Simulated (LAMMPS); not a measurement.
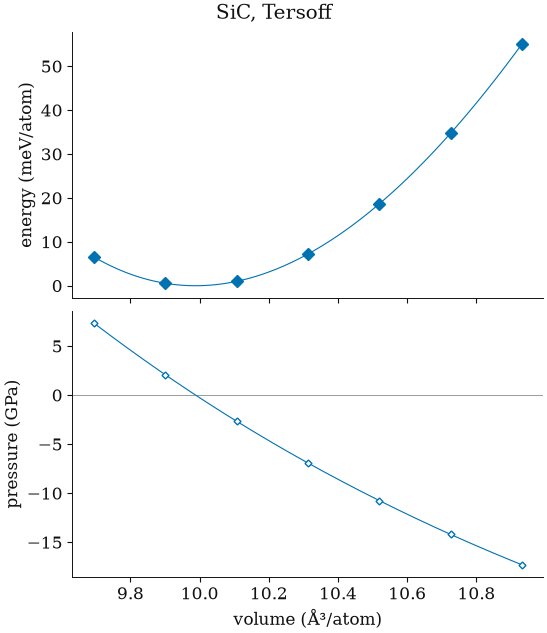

Plotted: energy and pressure against volume for SiC, space group P6_3mc (No. 186).

The given structure:
```yaml
crystal:
  lattice:
    - [3.07569, 0.00000, 0.00000]
    - [-1.53785, 2.66363, 0.00000]
    - [0.00000, 0.00000, 10.07065]
  atoms:
    - { symbol: Si, position: [0.00000, 0.00000, 0.18789] }
    - { symbol: Si, position: [0.00000, 0.00000, 0.68789] }
    - { symbol: Si, position: [0.33333, 0.66667, 0.43784] }
    - { symbol: Si, position: [0.66667, 0.33333, 0.93784] }
    - { symbol: C, position: [0.00000, 0.00000, 0.00046] }
    - { symbol: C, position: [0.00000, 0.00000, 0.50046] }
    - { symbol: C, position: [0.33333, 0.66667, 0.24980] }
    - { symbol: C, position: [0.66667, 0.33333, 0.74980] }
```

Method: interatomic potential or force field; energies at scaled volumes of the given cell, shape and fractions fixed unless a setting frees them, counted from the fit's minimum, third-order Birch-Murnaghan fit (LAMMPS 22 Jul 2025 update 4).

- method: Tersoff
- potentials: SiC_1990.tersoff

> How stiff is the solid, and where is its volume at rest?

A third-order Birch–Murnaghan fit gives V0 = 9.99 Å³/atom, B0 = 231 GPa and B′ = 4.2.

> How does the pressure vary with volume?

It falls from 7.34 GPa at volume 9.69 Å³/atom to −17.30 GPa at 10.93 Å³/atom, and changes sign near 9.99 Å³/atom.

Note: shape and atomic fractions are frozen while scaling, which makes layered, chain and framework solids too stiff.

Timing: the LAMMPS run behind this took 0.15 s on one thread of Intel Xeon 6975P-C (Granite Rapids). Launch command: `lmp -in in.lammps -log none -nocite`. The host was shared with other jobs, which can slow a run.
